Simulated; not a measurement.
# BH4+ (singlet): one geometry, many settings at distance B1–H3 = 1.346 Å

What do other methods and options give for BH4+ (singlet) at this geometry, and how long do they take?

The runs use an electronic-structure code, Gaussian basis; the settings change from run to run.

21 further runs of the same task are left out: 1 for a mislabelled method, 15 that didn't finish, 5 set aside as unsound or not needed.

## 1. The system

The geometry derives from a PBE0/def2-TZVP stationary point (not a proven minimum). One bond is set to the value named and the two fragments are kept rigid.

5 atoms, charge 1, spin multiplicity 1.

Atoms are counted from 1 here; the program's logs count them from 0.

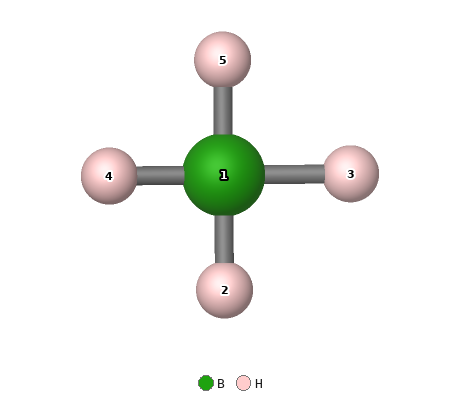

The geometry (boron green, hydrogen pink); atoms are numbered from 1 in the order of the file.

## 2. HF/cc-pVDZ

File in.yaml:

```yaml
crystal:
  periodic: [false, false, false]
  atoms:
    - {symbol: B, position_ang: [0.000163, 0.006478, -0.006564]}
    - {symbol: H, position_ang: [-0.015420, 0.867905, 0.843268]}
    - {symbol: H, position_ang: [-0.023554, -0.938888, 0.951265]}
    - {symbol: H, position_ang: [0.021486, 0.856445, -0.867735]}
    - {symbol: H, position_ang: [0.015746, -0.854948, -0.856396]}
basis:
  gaussian: {orbitals: cc-pVDZ}
total_charge: 1
magnetization: {spin_polarized: false}
hamiltonian: {xc: hf}
output: {forces: true, orbitals: {seedname: orbitals}}
```

The run is started by

```bash
> dft run in.yaml --threads 1 --pin off --events-out ev --progress --plain --max-ram 2393MiB
```

Output:

```text
Functional definition: HF
  name "HF"
  cite "Fock, Z. Phys. 61, 126 (1930) doi:10.1007/BF01340294"
  parent pbe
  exchange = exact_x
  correlation = 0
304 factors; integrals over basis functions are off by at most 1.1e-3 eV
mean field evaluation 1: about -722.0134 eV, gradient 1.0e1 eV
mean field evaluation 2: about -722.0131 eV, gradient 1.0e1 eV
mean field evaluation 4: about -722.3938 eV, gradient 3.4e-1 eV
mean field evaluation 8: about -722.3944 eV, gradient 1.3e-5 eV
mean field -722.39435307 eV, -26.5475028189 hartree, gradient 1.3e-5 eV, S^2 0.000000; 0 other end points of the search recorded, 0 dependent functions left out
the calculation of the forces begins
reference -722.39435307 eV, -26.5475028189 hartree; 4, 4 occupied and 30, 30 virtual orbitals, 304 factors
Total energy: -722.39435307 eV, -26.5475028189 hartree
Atom 0 at     0.000163     0.006478    -0.006564 Å, force    -0.038260    -1.525081     1.545186 eV/Å
Atom 1 at    -0.015420     0.867905     0.843268 Å, force    -0.002114    -0.070030     0.087488 eV/Å
Atom 2 at    -0.023554    -0.938888     0.951265 Å, force     0.040683     1.621660    -1.643038 eV/Å
Atom 3 at     0.021486     0.856445    -0.867735 Å, force     0.001506     0.060019    -0.060810 eV/Å
Atom 4 at     0.015746    -0.854948    -0.856396 Å, force    -0.001815    -0.086567     0.071174 eV/Å
Dipole moment:    -0.000930    -0.037081     0.037570 e Å
```

Wall time 0.21 s (1 thread of Intel Xeon Platinum 8375C at 2.90GHz, shared host).

## 3. CASSCF(2,8)/cc-pVDZ

in.yaml: that of step 2 with these lines changed.

```diff
@@ -11,4 +11,3 @@
 total_charge: 1
-magnetization: {spin_polarized: false}
-hamiltonian: {xc: hf}
-output: {forces: true, orbitals: {seedname: orbitals}}
+correlation: {active_space: {window: {electrons: 2, orbitals: 8}}}
+output: {forces: true}
```

The command is unchanged.

Output, cut to the lines that bear on the results:

```text
Functional definition: HF
  name "HF"
  cite "Fock, Z. Phys. 61, 126 (1930) doi:10.1007/BF01340294"
  parent pbe
[...]
304 factors; integrals over basis functions are off by at most 1.1e-3 eV
[...]
mean field -722.39435307 eV, -26.5475028189 hartree, gradient 1.6e-6 eV, S^2 0.000000; 0 other end points of the search recorded, 0 dependent functions left out
reference -722.39435307 eV, -26.5475028189 hartree; 4, 4 occupied and 30, 30 virtual orbitals, 304 factors
state -723.27449446 eV, -26.5798474182 hartree
[...]
Total energy: -723.27449446 eV, -26.5798474182 hartree
Atom 0 at     0.000163     0.006478    -0.006564 Å, force    -0.037282    -1.486080     1.505671 eV/Å
Atom 1 at    -0.015420     0.867905     0.843268 Å, force     0.000571    -0.074175    -0.037499 eV/Å
Atom 2 at    -0.023554    -0.938888     0.951265 Å, force     0.031664     1.262170    -1.278809 eV/Å
Atom 3 at     0.021486     0.856445    -0.867735 Å, force     0.006512     0.259593    -0.263015 eV/Å
Atom 4 at     0.015746    -0.854948    -0.856396 Å, force    -0.001467     0.038492     0.073652 eV/Å
Dipole moment:    -0.000682    -0.027184     0.027542 e Å
```

It took 2.6 s on 1 thread of Intel Xeon Platinum 8375C at 2.90GHz, shared host.

From the report: 64 determinants; active occupations 1.94, 0.05, 0.01, 0.00, 0.00, 0.00, 0.00, 0.00.

## 4. CCSD(T) on RHF/def2-TZVP

in.yaml: that of step 3 with these lines changed.

```diff
@@ -9,5 +9,7 @@
 basis:
-  gaussian: {orbitals: cc-pVDZ}
+  gaussian: {orbitals: def2-TZVP, point_charges: [{charge: -1.00, position_ang: [2.660, 0.009, -0.197]}]}
 total_charge: 1
-correlation: {active_space: {window: {electrons: 2, orbitals: 8}}}
+magnetization: {spin_polarized: false}
+correlation: {method: ccsd_t, electrons: all, diis_vectors: 12}
+accuracy: high
 output: {forces: true}
```

Launched as before.

Output, cut to the lines that bear on the results:

```text
Functional definition: HF
  name "HF"
  cite "Fock, Z. Phys. 61, 126 (1930) doi:10.1007/BF01340294"
  parent pbe
[...]
1035 factors; integrals over basis functions are off by at most 3.1e-9 eV
[...]
mean field -727.95093222 eV, -26.7517033361 hartree, gradient 4.0e-8 eV, S^2 0.000000; 0 other end points of the search recorded, 0 dependent functions left out
reference -727.95093222 eV, -26.7517033361 hartree; 4, 4 occupied and 51, 51 virtual orbitals, 1035 factors
second order -3.82247768 eV of doubles, -0.00000000 eV of singles
cycle   1  -4.35423328 eV  change   -5.3e-1 eV  update   5.2e-2
[...]
cycle  22  -4.56029693 eV  change   5.0e-10 eV  update  2.3e-10
perturbative correction -0.11114843 eV, -0.0040846296 hartree
[...]
Total energy: -732.62237758 eV, -26.9233757867 hartree
Atom 0 at     0.000163     0.006478    -0.006564 Å, force     1.990227    -1.455870     1.502551 eV/Å
Atom 1 at    -0.015420     0.867905     0.843268 Å, force    -0.015990    -0.122368    -0.065252 eV/Å
Atom 2 at    -0.023554    -0.938888     0.951265 Å, force     0.072310     1.551249    -1.619526 eV/Å
Atom 3 at     0.021486     0.856445    -0.867735 Å, force     0.037157    -0.010955    -0.051309 eV/Å
Atom 4 at     0.015746    -0.854948    -0.856396 Å, force     0.000154     0.046043     0.090430 eV/Å
Dipole moment:     0.174016    -0.022059     0.000898 e Å
```

Run time: 3.6 s. Hardware: 1 thread of Intel Xeon Platinum 8375C at 2.90GHz, shared host; peak memory 0.25 GiB.

From the report: correlation -4.6714 eV; T1 0.007; largest double amplitude 0.12.

## 5. CCSDT on RHF/STO-3G

in.yaml: that of step 4 with these lines changed.

```diff
@@ -9,7 +9,5 @@
 basis:
-  gaussian: {orbitals: def2-TZVP, point_charges: [{charge: -1.00, position_ang: [2.660, 0.009, -0.197]}]}
+  gaussian: {orbitals: STO-3G}
 total_charge: 1
 magnetization: {spin_polarized: false}
-correlation: {method: ccsd_t, electrons: all, diis_vectors: 12}
-accuracy: high
-output: {forces: true}
+correlation: {method: ccsdt, electrons: outside_noble_gas}
```

The command is unchanged.

Output, cut to the lines that bear on the results:

```text
Functional definition: HF
  name "HF"
  cite "Fock, Z. Phys. 61, 126 (1930) doi:10.1007/BF01340294"
  parent pbe
[...]
125 factors; integrals over basis functions are off by at most 4.3e-8 eV
[...]
mean field -713.92355412 eV, -26.2362066990 hartree, gradient 9.3e-7 eV, S^2 0.000000; 0 other end points of the search recorded, 0 dependent functions left out
1 core orbitals not correlated: weight in the atoms' cores, before any rotation towards them, 1.000 or more for the frozen orbitals, at most 0.000 for the correlated occupied ones
reference -713.92355412 eV, -26.2362066990 hartree; 3, 3 occupied and 5, 5 virtual orbitals, 125 factors
second order -1.41672918 eV of doubles, -0.00000000 eV of singles
cycle   1  -1.81914050 eV  change   -4.0e-1 eV  update   5.6e-2
[...]
cycle  10  -2.08326803 eV  change    5.7e-7 eV  update   2.4e-7
Total energy: -716.00682214 eV, -26.3127653870 hartree
```

Wall time 0.27 s (1 thread of Intel Xeon Platinum 8375C at 2.90GHz, shared host).

From the report: correlation -2.0833 eV; T1 0.008; largest double amplitude 0.14.

## 6. CCSD(T) on RHF/cc-pVDZ

in.yaml: that of step 5 with these lines changed.

```diff
@@ -9,5 +9,7 @@
 basis:
-  gaussian: {orbitals: STO-3G}
+  gaussian: {orbitals: cc-pVDZ}
 total_charge: 1
 magnetization: {spin_polarized: false}
-correlation: {method: ccsdt, electrons: outside_noble_gas}
+correlation: {method: ccsd_t, electrons: outside_noble_gas}
+scf: {omitted_lower_state_checks: [cluster_reference]}
+output: {forces: true}
```

The command is unchanged.

Output, cut to the lines that bear on the results:

```text
Functional definition: HF
  name "HF"
  cite "Fock, Z. Phys. 61, 126 (1930) doi:10.1007/BF01340294"
  parent pbe
[...]
304 factors; integrals over basis functions are off by at most 1.1e-3 eV
[...]
mean field -722.39435307 eV, -26.5475028189 hartree, gradient 1.6e-6 eV, S^2 0.000000; 0 other end points of the search recorded, 0 dependent functions left out
1 core orbitals not correlated: weight in the atoms' cores, before any rotation towards them, 1.000 or more for the frozen orbitals, at most 0.000 for the correlated occupied ones
reference -722.39435307 eV, -26.5475028189 hartree; 3, 3 occupied and 30, 30 virtual orbitals, 304 factors
second order -2.93480909 eV of doubles, -0.00000000 eV of singles
cycle   1  -3.45331347 eV  change   -5.2e-1 eV  update   5.3e-2
[...]
cycle   9  -3.66078785 eV  change    3.2e-6 eV  update   1.8e-6
perturbative correction -0.07814445 eV, -0.0028717557 hartree
[...]
Total energy: -726.13328538 eV, -26.6849060467 hartree
Atom 0 at     0.000163     0.006478    -0.006564 Å, force    -0.038901    -1.550610     1.571052 eV/Å
Atom 1 at    -0.015420     0.867905     0.843268 Å, force    -0.006073     0.192189     0.309850 eV/Å
Atom 2 at    -0.023554    -0.938888     0.951265 Å, force     0.033266     1.326011    -1.343492 eV/Å
Atom 3 at     0.021486     0.856445    -0.867735 Å, force     0.008652     0.344863    -0.349409 eV/Å
Atom 4 at     0.015746    -0.854948    -0.856396 Å, force     0.003056    -0.312453    -0.188001 eV/Å
Dipole moment:    -0.000717    -0.028594     0.028971 e Å
Checks for a lower state left out: cluster_reference
```

Wall time 0.48 s (1 thread of Intel Xeon Platinum 8375C at 2.90GHz, shared host).

From the report: correlation -3.7389 eV; T1 0.008; largest double amplitude 0.12.

## 7. CCSD(T) on UHF/def2-TZVP

in.yaml: that of step 6 with these lines changed.

```diff
@@ -9,7 +9,6 @@
 basis:
-  gaussian: {orbitals: cc-pVDZ}
+  gaussian: {orbitals: def2-TZVP}
 total_charge: 1
-magnetization: {spin_polarized: false}
-correlation: {method: ccsd_t, electrons: outside_noble_gas}
-scf: {omitted_lower_state_checks: [cluster_reference]}
+magnetization: {spin_polarized: true, initial_magnetization: 0}
+correlation: {method: ccsd_t, electrons: all}
 output: {forces: true}
```

Launched as before.

Output, cut to the lines that bear on the results:

```text
Functional definition: HF
  name "HF"
  cite "Fock, Z. Phys. 61, 126 (1930) doi:10.1007/BF01340294"
  parent pbe
[...]
393 factors; integrals over basis functions are off by at most 1.2e-3 eV
[...]
mean field -722.62226009 eV, -26.5558782474 hartree, gradient 1.6e-6 eV, S^2 0.000000; 2 other end points of the search recorded, 0 dependent functions left out
reference -722.62226009 eV, -26.5558782474 hartree; 4, 4 occupied and 51, 51 virtual orbitals, 393 factors
second order -3.82223958 eV of doubles, -0.00000000 eV of singles
cycle   1  -4.35235525 eV  change   -5.3e-1 eV  update   5.1e-2
[...]
cycle  10  -4.55597097 eV  change   -6.2e-7 eV  update   5.0e-7
perturbative correction -0.11055236 eV, -0.0040627242 hartree
[...]
Total energy: -727.28878342 eV, -26.7273698167 hartree
Atom 0 at     0.000163     0.006478    -0.006564 Å, force    -0.035619    -1.419802     1.438519 eV/Å
Atom 1 at    -0.015420     0.867905     0.843268 Å, force    -0.001718    -0.055245     0.071340 eV/Å
Atom 2 at    -0.023554    -0.938888     0.951265 Å, force     0.036384     1.450278    -1.469397 eV/Å
Atom 3 at     0.021486     0.856445    -0.867735 Å, force     0.002393     0.095382    -0.096640 eV/Å
Atom 4 at     0.015746    -0.854948    -0.856396 Å, force    -0.001440    -0.070614     0.056178 eV/Å
Dipole moment:    -0.000746    -0.029741     0.030133 e Å
```

It took 4.1 s on 1 thread of Intel Xeon Platinum 8375C at 2.90GHz, shared host.

From the report: ⟨S²⟩ of the determinant 0.000 (pure singlet: 0.00); correlation -4.6665 eV; T1 0.006; largest double amplitude 0.11.

## 8. MRCISD+Q(relaxed)(2,7)/6-31G

in.yaml: that of step 7 with these lines changed.

```diff
@@ -9,6 +9,4 @@
 basis:
-  gaussian: {orbitals: def2-TZVP}
+  gaussian: {orbitals: 6-31G, point_charges: [{charge: -1.00, position_ang: [3.306, 0.476, 0.844]}]}
 total_charge: 1
-magnetization: {spin_polarized: true, initial_magnetization: 0}
-correlation: {method: ccsd_t, electrons: all}
-output: {forces: true}
+correlation: {method: fic_mrcisd_q_relaxed, electrons: outside_noble_gas, active_space: {window: {electrons: 2, orbitals: 7}, states: [{multiplicity: 1, weights: [0.5, 1]}], root: 0}}
```

Same command.

Output, cut to the lines that bear on the results:

```text
Functional definition: HF
  name "HF"
  cite "Fock, Z. Phys. 61, 126 (1930) doi:10.1007/BF01340294"
  parent pbe
[...]
385 factors; integrals over basis functions are off by at most 8.2e-8 eV
[...]
mean field -726.08709237 eV, -26.6832084853 hartree, gradient 2.6e-6 eV, S^2 0.000000; 0 other end points of the search recorded, 0 dependent functions left out
reference -726.08709237 eV, -26.6832084853 hartree; 4, 4 occupied and 13, 13 virtual orbitals, 385 factors
state -726.76288719 eV, -26.7080434868 hartree
state -718.61362892 eV, -26.4085637689 hartree
contracted CI cycle   1: correlation -0.00000000 eV, -0.0000000000 hartree, residual 9.53e0 eV
contracted CI cycle   2: correlation -1.60044525 eV, -0.0588152780 hartree, residual 2.60e0 eV
contracted CI cycle   3: correlation -1.72976327 eV, -0.0635676278 hartree, residual 1.15e0 eV
contracted CI cycle   4: correlation -1.75281794 eV, -0.0644148713 hartree, residual 5.47e-1 eV
[...]
contracted CI cycle   6: correlation -2.45153298 eV, -0.0900921751 hartree, residual 7.16e-2 eV
contracted CI cycle   7: correlation -2.45165624 eV, -0.0900967051 hartree, residual 3.28e-2 eV
contracted CI cycle   8: correlation -2.45167451 eV, -0.0900973766 hartree, residual 1.55e-2 eV
contracted CI cycle   9: correlation -2.45168078 eV, -0.0900976067 hartree, residual 7.33e-3 eV
contracted CI cycle  10: correlation -2.45168215 eV, -0.0900976572 hartree, residual 7.25e-3 eV
contracted CI cycle  11: correlation -2.45168359 eV, -0.0900977100 hartree, residual 1.01e-2 eV
contracted CI cycle  12: correlation -2.45168311 eV, -0.0900976925 hartree, residual 2.74e-3 eV
contracted CI cycle  13: correlation -2.45168330 eV, -0.0900976996 hartree, residual 1.68e-3 eV
contracted CI cycle  14: correlation -2.45168338 eV, -0.0900977023 hartree, residual 9.93e-4 eV
state -718.61362892 eV, -26.4085637689 hartree; corrected -721.28316940 eV, -26.5066675723 hartree
WARN: 1 active orbitals are nearly empty or full. The corrections depend on them more than the energy does, and are more stable in an active space without them
Total energy: -728.59755271 eV, -26.7754662011 hartree
```

Wall time 2.1 s (1 thread of Intel Xeon Platinum 8375C at 2.90GHz, shared host).

From the report: 49 determinants; active occupations (of the averaged states) 1.31, 0.67, 0.02, 0.00, 0.00, 0.00, 0.00. The report marks this result as in doubt.

## 9. NEVPT4(SD)(4,5)/6-31G*

File in.yaml:

```yaml
crystal:
  periodic: [false, false, false]
  atoms:
    - {symbol: B, position_ang: [0.000163, 0.006478, -0.006564]}
    - {symbol: H, position_ang: [-0.015420, 0.867905, 0.843268]}
    - {symbol: H, position_ang: [-0.023554, -0.938888, 0.951265]}
    - {symbol: H, position_ang: [0.021486, 0.856445, -0.867735]}
    - {symbol: H, position_ang: [0.015746, -0.854948, -0.856396]}
basis:
  gaussian: {orbitals: "6-31G*", fitting: {mean_field: def2-universal-jkfit}}
total_charge: 1
correlation: {method: fic_nevpt4_sd, electrons: outside_noble_gas, active_space: {window: {electrons: 4, orbitals: 5}, states: [{multiplicity: 1, weights: [0.5, 0.5]}, {multiplicity: 3, weights: [1]}]}}
scf: {lower_state_search: light}
```

The command is unchanged.

Output:

```text
Functional definition: HF
  name "HF"
  cite "Fock, Z. Phys. 61, 126 (1930) doi:10.1007/BF01340294"
  parent pbe
  exchange = exact_x
  correlation = 0
147 factors; integrals over basis functions are off by at most 8.0e-2 eV
mean field evaluation 1: about -721.8783 eV, gradient 1.0e1 eV
mean field evaluation 2: about -722.2062 eV, gradient 2.0e0 eV
mean field evaluation 4: about -722.2256 eV, gradient 4.2e-2 eV
mean field -722.22562361 eV, -26.5413021255 hartree, gradient 5.8e-6 eV, S^2 0.000000; 0 other end points of the search recorded, 0 dependent functions left out
reference -722.22562361 eV, -26.5413021255 hartree; 4, 4 occupied and 19, 19 virtual orbitals, 147 factors
state -723.02411789 eV, -26.5706462493 hartree
state -715.86914510 eV, -26.3077058490 hartree
state -723.02411789 eV, -26.5706462493 hartree; corrected -725.40042297 eV, -26.6579738502 hartree
state -715.86914510 eV, -26.3077058490 hartree; corrected -718.37897272 eV, -26.3999403128 hartree
state -717.90447639 eV, -26.3825028942 hartree
state -717.90447639 eV, -26.3825028942 hartree; corrected -719.78225814 eV, -26.4515101005 hartree
Total energy: -720.83597799 eV, -26.4902335910 hartree
```

It took 0.79 s on 1 thread of Intel Xeon Platinum 8375C at 2.90GHz, shared host.

From the report: 52 determinants; active occupations (of the averaged states) 1.96, 1.23, 0.54, 0.25, 0.01.

## 10. CISD/def2-SVPD

File in.yaml:

```yaml
crystal:
  periodic: [false, false, false]
  atoms:
    - {symbol: B, position_ang: [0.000163, 0.006478, -0.006564]}
    - {symbol: H, position_ang: [-0.015420, 0.867905, 0.843268]}
    - {symbol: H, position_ang: [-0.023554, -0.938888, 0.951265]}
    - {symbol: H, position_ang: [0.021486, 0.856445, -0.867735]}
    - {symbol: H, position_ang: [0.015746, -0.854948, -0.856396]}
basis:
  gaussian: {orbitals: def2-SVPD}
total_charge: 1
hamiltonian: {pseudopotentials: {relativity: scalar}}
correlation: {active_space: {ras: {orbitals: [3, 0, 48], electrons: 6, max_holes: 2, max_particles: 2}, fixed_orbitals: true}}
output: {forces: true}
```

Launched as before.

Output, cut to the lines that bear on the results:

```text
Functional definition: HF
  name "HF"
  cite "Fock, Z. Phys. 61, 126 (1930) doi:10.1007/BF01340294"
  parent pbe
[...]
519 factors; integrals over basis functions are off by at most 1.1e-3 eV
[...]
mean field -722.00236897 eV, -26.5330976689 hartree, gradient 1.0e-5 eV, S^2 0.000000; 0 other end points of the search recorded, 0 dependent functions left out
reference -722.00236897 eV, -26.5330976689 hartree; 4, 4 occupied and 48, 48 virtual orbitals, 519 factors
state -725.64634632 eV, -26.6670113666 hartree
[...]
Total energy: -725.64634632 eV, -26.6670113666 hartree
Relativity: scalar
Atom 0 at     0.000163     0.006478    -0.006564 Å, force    -0.038470    -1.533429     1.553644 eV/Å
Atom 1 at    -0.015420     0.867905     0.843268 Å, force    -0.004167     0.080647     0.204993 eV/Å
Atom 2 at    -0.023554    -0.938888     0.951265 Å, force     0.035820     1.427807    -1.446630 eV/Å
Atom 3 at     0.021486     0.856445    -0.867735 Å, force     0.005797     0.231070    -0.234116 eV/Å
Atom 4 at     0.015746    -0.854948    -0.856396 Å, force     0.001020    -0.206095    -0.077890 eV/Å
Dipole moment:    -0.000766    -0.030521     0.030923 e Å
```

Wall time 3 s (1 thread of Intel Xeon Platinum 8375C at 2.90GHz, shared host); peak memory 0.26 GiB.

From the report: 8,175 determinants.

## 11. All runs side by side

Where basis and cores are those of an earlier FCI/cc-pVDZ run (-726.1549 eV), and the state is the same kind, the miss against it is given. † marks a result that the program doubts.

```csv
level,correlated,functions,energy (eV),from FCI (meV),time
HF/cc-pVDZ,,34,-722.3944,3760.5,0.21 s
"CASSCF(2,8)/cc-pVDZ",,34,-723.2745,2880.4,2.6 s
CCSD(T) on RHF/def2-TZVP (beside a point charge),all,55,-732.6224,,3.6 s
CCSDT on RHF/STO-3G,outside noble gas,9,-716.0068,,0.27 s
CCSD(T) on RHF/cc-pVDZ,outside noble gas,34,-726.1333,21.6,0.48 s
CCSD(T) on UHF/def2-TZVP,all,55,-727.2888,,4.1 s
"MRCISD+Q(relaxed)(2,7)/6-31G (lowest root of an average, beside a point charge) †",outside noble gas,17,-728.5976,,2.1 s
"NEVPT4(SD)(4,5)/6-31G* (mean of several states)",outside noble gas,23,-720.8360,,0.79 s
CISD/def2-SVPD (relativity set),outside noble gas,52,-725.6463,,3 s
```

## 12. Results

| quantity | value |
| --- | --- |
| runs | 9 |
| quickest | HF/cc-pVDZ, 0.21 s |
| slowest | CCSD(T) on UHF/def2-TZVP, 4.1 s |

Total energies in different bases, with other cores or another treatment of relativity can't be set against each other. CCSD(T) on UHF/def2-TZVP took 19 times as long as HF/cc-pVDZ; the jobs differ in more than the method. Hartree-Fock, CASSCF and CASCI lack dynamic correlation by design.
